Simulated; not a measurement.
**CH₄: geometry relaxation**

- system: CH₄
- method: RKS PBE0-D4/def2-TZVP

Figures and captions count atoms from 1; the log counts them from 0 in places.

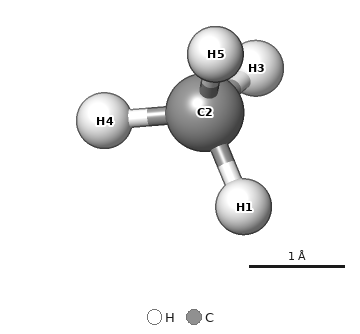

Figure 1. The structure as given in the input (ball-and-stick view, seen at a tilt; atoms are numbered from 1 in the order of the input).

## The input
```yaml
crystal:
  periodic: [false, false, false]
  atoms:
    - {symbol: H, position_ang: [0.791985, -0.543338, 1.850832]}
    - {symbol: C, position_ang: [1.754689, -0.702193, 1.366058]}
    - {symbol: H, position_ang: [2.432295, -1.203505, 2.056676]}
    - {symbol: H, position_ang: [1.614667, -1.319395, 0.479219]}
    - {symbol: H, position_ang: [2.176875, 0.259236, 1.075098]}
basis:
  gaussian: {orbitals: def2-TZVP}
hamiltonian: {xc: pbe0, dispersion: d4}
relax: {f_tol: 0.005, max_steps: 200}
```

Machine: 8 threads of AMD EPYC, 180 GiB of memory available, shared host.

Command:
```bash
dft run in.yaml --threads 8 --pin off --events-out ev --progress --plain --max-ram 19148MiB
```

## What the program printed
```
Functional definition: PBE0
  name "PBE0"
  cite "Adamo & Barone, J. Chem. Phys. 110, 6158 (1999) doi:10.1063/1.478522"
  cite "Perdew, Burke & Ernzerhof, Phys. Rev. Lett. 77, 3865 (1996) doi:10.1103/PhysRevLett.77.3865"
  parent pbe
  parameter a = 0.25
  parameter kappa = 0.804
  parameter beta = 0.06672455060314922
  exchange = (1 - a)*pbe_x(kappa = kappa, mu = beta*pi^2/3) + a*exact_x
  correlation = pbe_c(beta = beta)
356 factors; their error is unknown
mean field evaluation 1: about -1096.8577 eV, gradient 4.5e1 eV
mean field evaluation 2: about -1096.2127 eV, gradient 4.5e1 eV
mean field evaluation 4: about -1101.3635 eV, gradient 5.3e-2 eV
mean field evaluation 8: about -1101.3564 eV, gradient 1.1e-3 eV
mean field -1101.35636945 eV, -40.4741000513 hartree, gradient 4.2e-5 eV, S^2 0.000000; 0 other end points of the search recorded, 0 dependent functions left out
the calculation of the forces begins
reference -1101.35638936 eV, -40.4741007827 hartree; 5, 5 occupied and 50, 50 virtual orbitals, 356 factors
relax step   1: F+E_penalty+E_count = -1101.37545946 eV  Δ(F+E_penalty+E_count) = +0.000e0 eV  max|allowed force component| = 1.133e-2 eV/Å  Δτ_max = 0.0000 Å  (19 SCF iters, accepted)
these checks for a lower state are left out or cut short: starts, cluster_reference, orbital_swaps, neighbouring_geometries, increment
356 factors; their error is unknown
mean field evaluation 16: about -1101.3564 eV, gradient 5.0e-5 eV
mean field -1101.35639064 eV, -40.4741008299 hartree, gradient 2.2e-5 eV, S^2 0.000000; 0 other end points of the search recorded, 0 dependent functions left out
the calculation of the forces begins
reference -1101.35641054 eV, -40.4741015613 hartree; 5, 5 occupied and 50, 50 virtual orbitals, 356 factors
relax step   2: F+E_penalty+E_count = -1101.37548078 eV  Δ(F+E_penalty+E_count) = -2.132e-5 eV  max|allowed force component| = 5.053e-3 eV/Å  Δτ_max = 0.0009 Å  (23 SCF iters, accepted)
these checks for a lower state are left out or cut short: starts, cluster_reference, orbital_swaps, neighbouring_geometries, increment
356 factors; their error is unknown
mean field -1101.35639252 eV, -40.4741008988 hartree, gradient 2.2e-5 eV, S^2 0.000000; 0 other end points of the search recorded, 0 dependent functions left out
the calculation of the forces begins
reference -1101.35641242 eV, -40.4741016303 hartree; 5, 5 occupied and 50, 50 virtual orbitals, 356 factors
relax step   3: F+E_penalty+E_count = -1101.37548270 eV  Δ(F+E_penalty+E_count) = -1.923e-6 eV  max|allowed force component| = 2.416e-5 eV/Å  Δτ_max = 0.0003 Å  (23 SCF iters, accepted)
356 factors; their error is unknown
mean field evaluation 32: about -1101.3564 eV, gradient 2.2e-5 eV
```

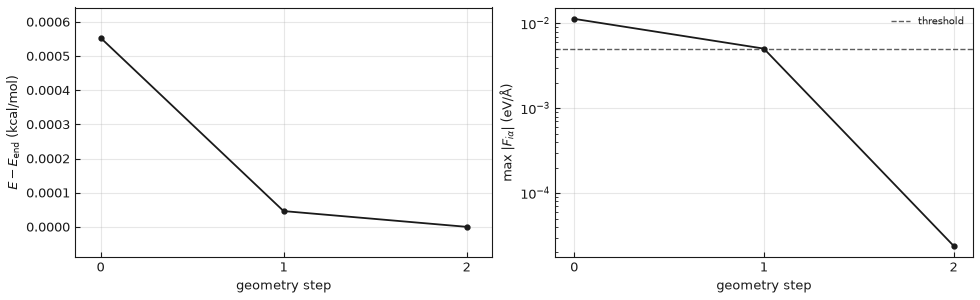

Figure 2. Progress of the relaxation, step by step (the first geometry is step 0 here and step 1 in the log). The energy falls by next to nothing (0.0 kcal/mol) in 2 geometry steps. Largest force component: 0.011 eV/Å at the start, under 0.0001 eV/Å at the end. No atom moves by more than 0.005 Å after the best rigid fit.

```
mean field -1101.35639252 eV, -40.4741008988 hartree, gradient 2.2e-5 eV, S^2 0.000000; 1 other end points of the search recorded, 0 dependent functions left out
the calculation of the forces begins
reference -1101.35641242 eV, -40.4741016303 hartree; 5, 5 occupied and 50, 50 virtual orbitals, 356 factors
Total energy: -1101.37550261 eV, -40.4748031817 hartree
Atom 0 at     0.791946    -0.543208     1.851828 Å, force     0.000002     0.000002     0.000024 eV/Å
Atom 1 at     1.754104    -0.701840     1.365578 Å, force    -0.000019     0.000010    -0.000016 eV/Å
Atom 2 at     2.431687    -1.203391     2.055997 Å, force    -0.000015     0.000003    -0.000017 eV/Å
Atom 3 at     1.615513    -1.320193     0.479134 Å, force     0.000022    -0.000018     0.000001 eV/Å
Atom 4 at     2.177262     0.259437     1.075347 Å, force     0.000010     0.000004     0.000007 eV/Å
Dipole moment:    -0.000001     0.000000    -0.000000 e Å
```

## Trajectory as extended XYZ (Å, eV, eV/Å), 3 frames, from step=1 to step=3
```
5
Properties=species:S:1:pos:R:3:forces:R:3 step=1 energy=-1101.37546
H     0.7920   -0.5433    1.8508   -0.0015   0.0007   0.0113
C     1.7547   -0.7022    1.3661   -0.0086   0.0078  -0.0079
H     2.4323   -1.2035    2.0567   -0.0035  -0.0003  -0.0043
H     1.6147   -1.3194    0.4792    0.0085  -0.0098  -0.0023
H     2.1769    0.2592    1.0751    0.0051   0.0016   0.0031
5
Properties=species:S:1:pos:R:3:forces:R:3 step=2 energy=-1101.37548
H     0.7919   -0.5432    1.8516    0.0006  -0.0001   0.0027
C     1.7543   -0.7020    1.3657   -0.0051   0.0038  -0.0044
H     2.4318   -1.2034    2.0562    0.0006  -0.0012   0.0004
H     1.6153   -1.3200    0.4791    0.0024  -0.0023   0.0002
H     2.1772    0.2594    1.0753    0.0013  -0.0002   0.0011
5
Properties=species:S:1:pos:R:3:forces:R:3 step=3 energy=-1101.37548
H     0.7919   -0.5432    1.8518    0.0000   0.0000   0.0000
C     1.7541   -0.7018    1.3656    0.0000   0.0000   0.0000
H     2.4317   -1.2034    2.0560    0.0000   0.0000   0.0000
H     1.6155   -1.3202    0.4791    0.0000   0.0000   0.0000
H     2.1773    0.2594    1.0753    0.0000   0.0000   0.0000
```

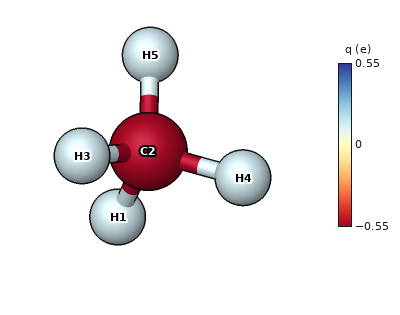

Figure 3. Mulliken charges, as the colour of each atom (ball-and-stick view, seen at a tilt; atoms are numbered from 1 in the order of the input). By element: H +0.13 and C −0.53 e.

## Results in brief

```json
{"quantity": "outcome", "value": "converged"}
{"quantity": "total energy", "value": "−1101.3755 eV"}
{"quantity": "mean-field energy", "value": "−1101.3564 eV"}
{"quantity": "dispersion energy", "value": "−0.0191 eV"}
{"quantity": "SCF solution under orbital rotations", "value": "stable"}
{"quantity": "largest force (length of the vector) at the end", "value": "under 0.001 eV/Å"}
{"quantity": "dipole moment", "value": "0.00 D"}
{"quantity": "wall time", "value": "1.6 s (CPU time 5.7 s)"}
{"quantity": "peak memory", "value": "0.68 GiB"}
```
